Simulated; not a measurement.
## Single-point calculation of W₃O

W₃O (slab, 4 atoms in the cell), computed with DFT, revPBE, plane waves, PAW, PAW set soft_1, no spin polarisation.

The structure derives from an entry of the Crystallography Open Database.

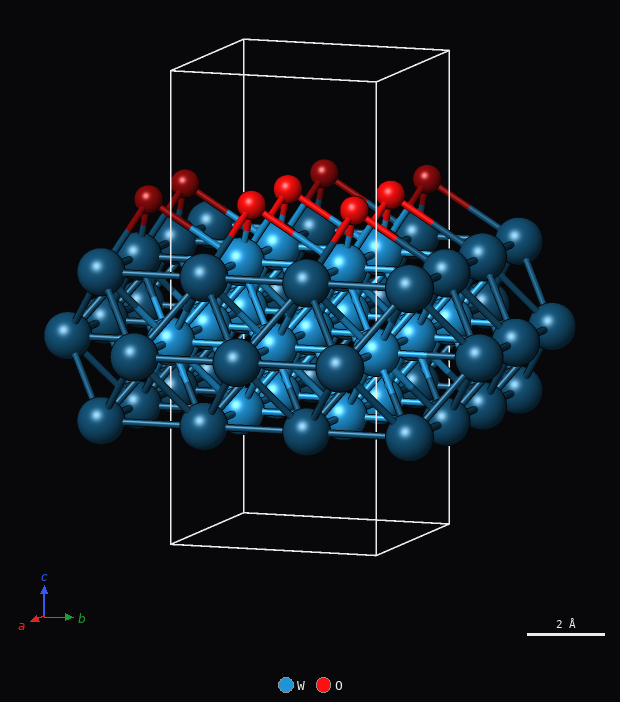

*The structure (ball-and-stick view of the 2 × 2 repeat of the cell, with the vacuum cut short, seen slightly off an axis; neighbours outside the cell are drawn fainter). An atom can appear more than once, as a periodic image.*

Input:
```yaml
crystal:
  lattice:
    - [2.8547213223, 0.0, 0.0]
    - [0.0, 2.8547213223, 0.0]
    - [0.0, 0.0, 19.4446428902]
  atoms:
    - { symbol: W, position: [0.5, 0.5, 0.2057121863] }
    - { symbol: W, position: [0.0, 0.0, 0.3071173012] }
    - { symbol: W, position: [0.5, 0.5, 0.4085774645] }
    - { symbol: O, position: [0.6666666667, 0.6666666667, 0.4907137069] }
kpoints:
  mp_grid: { grid: [9, 9, 1] }
hamiltonian:
  xc: revpbe
  pseudopotentials: { kind: paw, paw: { folder: soft_1 } }
scf:
  occupations: { method: gaussian, width: 0.1 }
output:
  forces: true
  eigenvalues: true
efield:
  axis: 3
  dipole_correction: true
  ramp_width: 0.04
```

Run on 1 thread of Arm Neoverse V2, 24 GiB of memory available, shared host.

Launched with:
```bash
dft run input.yaml --threads 1 --pin off --max-ram 3072MiB --backend cpu --events-out ev --progress --plain --runs-dir out
```

The program's output:
```
Engine: dft, aarch64-unknown-linux-gnu
Pseudopotentials: kind: paw
Pseudopotential: W, paw, valence charge 14, recommended cutoff 420 eV (normal), [file]
Pseudopotential: O, paw, valence charge 6, recommended cutoff 420 eV (normal), [file]
Functional definition: revPBE
  parameter kappa = 1.245
  parameter beta = 0.06672455060314922
  exchange = pbe_x(kappa = kappa, mu = beta*pi^2/3)
  correlation = pbe_c(beta = beta)
Crystal: 4 atoms, lattice volume = 158.463 Å³
Basis set: ecut = 420 eV, 3117 PW (Γ), exchange–correlation on 40×40×270 points (8 copies of the dense FFT grid, shifted against one another)
Bands: 29, of which v1, the nominal top of the filled ones, is band 24 counted from 1 (23 counted from 0)
Symmetry: 2 space group operations
Space group: Cm (ITA 8), of the structure as read, at distance tolerance 5.4e-5 Å
k-points: 25 of 81 (time reversal used)
Non-local potential: W, projectors of the file, l = 0: 3, l = 1: 2, l = 2: 2, l = 3: 1
Non-local potential: O, projectors of the file, l = 0: 2, l = 1: 2, l = 2: 1
PAW form: soft (Blöchl's): semilocal exchange-correlation on the pseudo side does not see the compensation charge
PAW frozen core: W, regenerated for the run's functional, and the local potential with it (the file was generated under x = pbe(κ = 0.804, μ = 0.2195149727645171), c = pbe(β = 0.06672455060314922))
PAW frozen core: O, regenerated for the run's functional, and the local potential with it (the file was generated under x = pbe(κ = 0.804, μ = 0.2195149727645171), c = pbe(β = 0.06672455060314922))
PAW one-centre angular grid: W, 590 points (default); XC on 64 Gauss nodes
PAW one-centre angular grid: O, 110 points (default); XC on 64 Gauss nodes
Initial density: superposition of atomic densities (neutral atoms: chi_scale 0, normalization atom)
Initial wavefunctions: pseudopotential atomic-orbital guess
Functional: x = revpbe(κ = 1.245, μ = 0.2195149727645171), c = pbe(β = 0.06672455060314922)
SCF iter   1: F=—  HF=-31752.737564 eV  |F-HF|=—  |Δ(HF+E_count)|=         —  Δρ=7.44e-2  dr2=2.69e1  ethr=3.10e-3  p=-0.000 e·Å  D=-1.96e-6 V/Å  ΔV_dip=0.00 eV  dr2_dipole=7.45e0  V_vac-E_F(+/−)=7.02/7.02 eV  ⟨swp⟩=7.0  Hψ=3435  notcnv=0
efield: sawtooth ramp at fractional position 0.8282 (placed from the atoms, in the widest stretch of the axis that holds none; the zero of the levels goes with the place), width 0.0400; the density the first Hamiltonian is built on has a dipole p = -0.000 e·Å; the dipole correction subtracts the counter field D = -1.96e-6 V/Å, which shifts the + side's vacuum level by +0.00 eV against the − side's; the planar-averaged density in the ramp window peaks in size at 1.4e-6 e/Å³
preconditioner: auto → LDOS  [insulator: Δε(μ)=0.119 eV  Ē_g=6.765 eV  σ=0.100 eV  W_gap=0.60  n_scr=24 (ndim 8)  ℏωp=14.5 eV  f_vac=0.548  D(μ)=2.43/eV (n_scr^D=10)  ε∞_Penn≈5.6  β→1.0]
SCF iter   2: F=—  HF=-31752.735773 eV  |F-HF|=—  |Δ(HF+E_count)|=   1.79e-3  Δρ=9.42e-2  dr2=2.93e1  ethr=3.10e-3  p=-0.200 e·Å  D=-2.29e-1 V/Å  ΔV_dip=4.45 eV  dr2_dipole=5.82e0  V_vac-E_F(+/−)=7.07/2.62 eV  ⟨swp⟩=4.0  Hψ=2085  notcnv=0  defer=14
SCF iter   3: F=—  HF=-31749.852160 eV  |F-HF|=—  |Δ(HF+E_count)|=    2.88e0  Δρ=1.08e-2  dr2=4.51e-1  ethr=3.10e-3  p=-0.083 e·Å  D=-9.52e-2 V/Å  ΔV_dip=1.85 eV  dr2_dipole=8.26e-3  V_vac-E_F(+/−)=6.74/4.89 eV  ⟨swp⟩=3.2  Hψ=1939  notcnv=0  defer=5
SCF iter   4: F=—  HF=-31749.824242 eV  |F-HF|=—  |Δ(HF+E_count)|=   2.79e-2  Δρ=5.07e-3  dr2=8.30e-2  ethr=9.39e-4  p=-0.107 e·Å  D=-1.22e-1 V/Å  ΔV_dip=2.37 eV  dr2_dipole=1.35e-3  V_vac-E_F(+/−)=6.98/4.61 eV  ⟨swp⟩=2.1  Hψ=962  notcnv=0  defer=7
SCF iter   5: F=—  HF=-31749.823776 eV  |F-HF|=—  |Δ(HF+E_count)|=   4.66e-4  Δρ=1.13e-3  dr2=4.84e-3  ethr=1.73e-4  p=-0.117 e·Å  D=-1.34e-1 V/Å  ΔV_dip=2.60 eV  dr2_dipole=1.77e-4  V_vac-E_F(+/−)=7.02/4.42 eV  ⟨swp⟩=2.0  Hψ=965  notcnv=0  defer=7
SCF iter   6: F=—  HF=-31749.824119 eV  |F-HF|=—  |Δ(HF+E_count)|=   3.43e-4  Δρ=3.82e-4  dr2=4.48e-4  ethr=1.01e-5  p=-0.119 e·Å  D=-1.35e-1 V/Å  ΔV_dip=2.63 eV  dr2_dipole=1.43e-6  V_vac-E_F(+/−)=7.05/4.42 eV  ⟨swp⟩=2.0  Hψ=1233  notcnv=0  defer=7
SCF iter   7: F=—  HF=-31749.824142 eV  |F-HF|=—  |Δ(HF+E_count)|=   2.32e-5  Δρ=1.59e-4  dr2=9.52e-5  ethr=9.34e-7  p=-0.118 e·Å  D=-1.35e-1 V/Å  ΔV_dip=2.63 eV  dr2_dipole=6.13e-6  V_vac-E_F(+/−)=7.05/4.42 eV  ⟨swp⟩=3.0  Hψ=1455  notcnv=0  defer=7
SCF iter   8: F=—  HF=-31749.824147 eV  |F-HF|=—  |Δ(HF+E_count)|=   4.41e-6  Δρ=4.73e-5  dr2=7.26e-6  ethr=1.98e-7  p=-0.118 e·Å  D=-1.35e-1 V/Å  ΔV_dip=2.63 eV  dr2_dipole=5.88e-8  V_vac-E_F(+/−)=7.05/4.42 eV  ⟨swp⟩=2.6  Hψ=1280  notcnv=0  defer=7
SCF iter   9: F=—  HF=-31749.824149 eV  |F-HF|=—  |Δ(HF+E_count)|=   2.56e-6  Δρ=1.61e-5  dr2=1.09e-6  ethr=1.51e-8  p=-0.119 e·Å  D=-1.35e-1 V/Å  ΔV_dip=2.63 eV  dr2_dipole=3.41e-7  V_vac-E_F(+/−)=7.05/4.42 eV  ⟨swp⟩=2.1  Hψ=1093  notcnv=0  defer=7
SCF iter  10: F=-31749.824149 eV  HF=-31749.824149 eV  |F-HF|=1.99e-8  |Δ(HF+E_count)|=   3.82e-7  Δρ=5.20e-6  dr2=4.89e-8  ethr=2.08e-10  p=-0.119 e·Å  D=-1.35e-1 V/Å  ΔV_dip=2.63 eV  dr2_dipole=9.18e-9  V_vac-E_F(+/−)=7.05/4.42 eV  ⟨swp⟩=8.4  Hψ=4188  notcnv=0
SCF 1 converged in 10 iterations: F = -31749.824149 eV  dr2 = 4.89e-8
  greatest PAW one-centre occupation: 0.999 electrons in one spin orbital (limit 2), on the W atom at site 2 (counted from 0), in its partial waves of l = 0
```

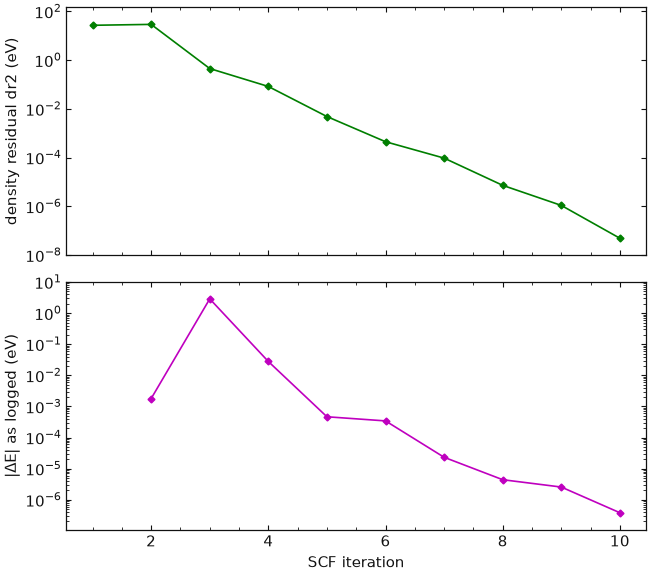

*Convergence of the self-consistent field: density residual dr2 and size of the energy change against the SCF iteration.*

The residual falls almost steadily, with no more than small rises.

```
SCF converged after 10 iterations
Free energy (F): -31749.824149 eV
Harris-Foulkes:  -31749.824149 eV  (|F-HF|=1.99e-8)
Internal energy: -31749.799863 eV  (E = F + TS)
E sigma→0 (E₀):  -31749.812006 eV
Entropy (-TS):   -0.024287 eV (-6.072 meV/atom)
Fermi energy:    3.344126 eV
Dipole field:    D = -0.135526 V/Å  (p = -0.118683 e·Å, saw-weighted, corrected)
Work function:   Φ+ = 7.0522 eV   Φ− = 4.4169 eV
Levels:          The Fermi level and band energies are counted from a zero that moves with the ramp; work functions are not
--- Per-component energies (eV) ---
  E_band       = -1074.648575
  E_kinetic    = 1426.977605
  E_local      = -37369.710270  (includes V_loc(G=0)·N_el)
  E_nonlocal   = -24.590766
  E_hartree    = 18100.372791
  E_xc         = -870.651019
  E_vxc        = -778.291606  (∫ρ·V_xc dr)
  E_paw        = -25923.146007  (= ΣΔE_a)
  E_vpaw       = -527.495001  (= ΣTr[D̂ρ^β])
  E_aug_tail   = 0.001219  (compensation charges beyond the density's cutoff)
  E_efield     = 0.008042  (sawtooth field / dipole correction)
  E_vefield    = -2.277217  (∫n·V_field dr)
  E_ewald      = 12910.991550
  E_core_change = -0.053008  (= ΣΔE_core)
  E_smearing   = -0.024287  (= −TS)
  E_closure    = -0.000000  (closes the sum)
  Σ components = -31749.824149   (vs F -31749.824149, Δ=0.00e0)
--- Forces (eV/Å), atoms counted from 1 ---
  atom   1  W      0.06110935     0.06110935     0.07505080
  atom   2  W     -0.07976826    -0.07976826    -0.49701314
  atom   3  W      0.11072018     0.11072018     0.22282246
  atom   4  O     -0.09203583    -0.09203583     0.19917844
  max |Σ_I F_I| component: 3.86e-5 eV/Å
--- Band table (eV; the first three rows and the last of 25) ---
  k-point 0: bands = ["-70.9860", "-70.4436", "-70.2603", "-35.7478", "-34.9683", "-34.8902", "-34.8588", "-34.3619", "-34.3568", "-34.3134", "-34.1195", "-34.1023", "-15.1896", "-4.8493", "-2.7857", "-2.2193", "-1.3871", "-0.8618", "-0.2688", "0.6902", "1.1094", "2.2282", "2.7740", "3.3556", "3.4179", "4.7521", "5.3301", "5.3722", "5.7876"]
  k-point 1: bands = ["-70.9816", "-70.4385", "-70.2574", "-35.7396", "-35.0158", "-34.9010", "-34.8613", "-34.4721", "-34.3469", "-34.2707", "-34.1792", "-34.1114", "-15.1524", "-4.5316", "-2.5410", "-1.9829", "-1.2233", "-0.8395", "-0.1682", "0.5805", "1.0641", "2.3081", "2.6615", "3.3938", "3.5507", "4.2170", "4.8922", "5.3246", "5.8570"]
  k-point 2: bands = ["-70.9706", "-70.4256", "-70.2502", "-35.7255", "-35.1791", "-34.9026", "-34.8522", "-34.6563", "-34.3378", "-34.3139", "-34.2548", "-34.1187", "-15.0579", "-3.7140", "-2.0992", "-1.5992", "-1.0940", "-0.8194", "0.2953", "0.6479", "1.2498", "2.1435", "2.9391", "3.2748", "3.4130", "4.0940", "4.1746", "4.9321", "5.5141"]
  k-point 24: bands = ["-70.9162", "-70.3675", "-70.2030", "-35.6899", "-35.4104", "-35.3156", "-34.9331", "-34.9185", "-34.6767", "-34.5543", "-34.5464", "-34.4126", "-14.6173", "-2.2614", "-2.0489", "-1.9151", "-1.1255", "-0.5921", "-0.1367", "-0.0628", "0.4396", "2.2093", "2.5899", "5.0871", "5.9031", "6.0248", "6.6291", "7.3680", "8.1464"]
```

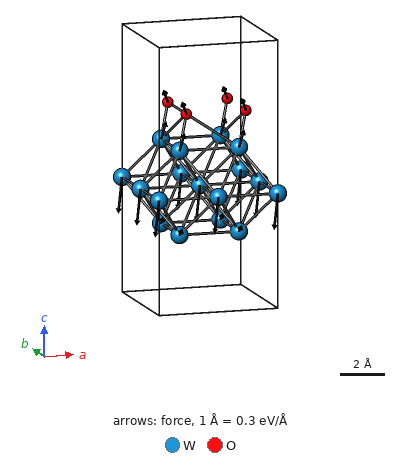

*Forces on the atoms as black arrows (ball-and-stick view of the 2 × 2 repeat of the cell, with the vacuum cut short, seen slightly off an axis).*

The largest act on W2 (0.51 eV/Å); W3 (0.27 eV/Å); O4 (0.24 eV/Å). Atoms are counted from 1 in the order of the input and aren't labelled in the picture. The geometry is not a stationary point of this energy.

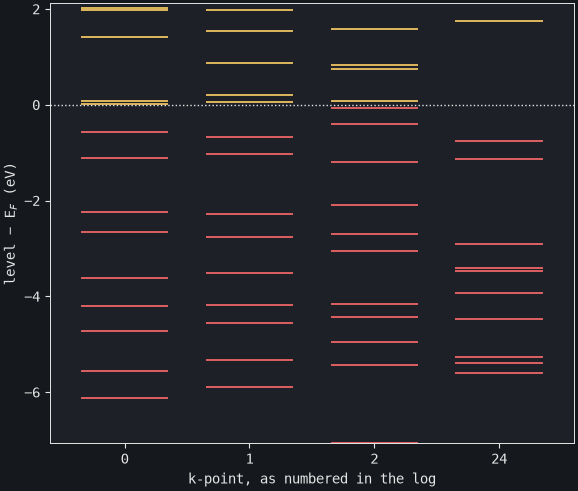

*Kohn–Sham levels near the Fermi level (dotted) at the few k-points that the log prints; levels within 0.02 eV of each other stand side by side.*

The system is metallic on the full mesh.

Results in brief:

| quantity | value |
| --- | --- |
| outcome | converged |
| electrons treated | 48 |
| free energy | −31749.8241 eV |
| Fermi energy | 3.344 eV |
| gap on the k-point mesh | none (metallic) |
| largest force (length of the vector) | 0.510 eV/Å |
| wall time | 10 s |
| peak memory | 0.36 GiB |

Remarks:

Settings chosen away from the usual ones: hamiltonian.xc set to revpbe (from pbe); basis.ecutwfc removed. Spin–orbit coupling is left out, which matters for W.
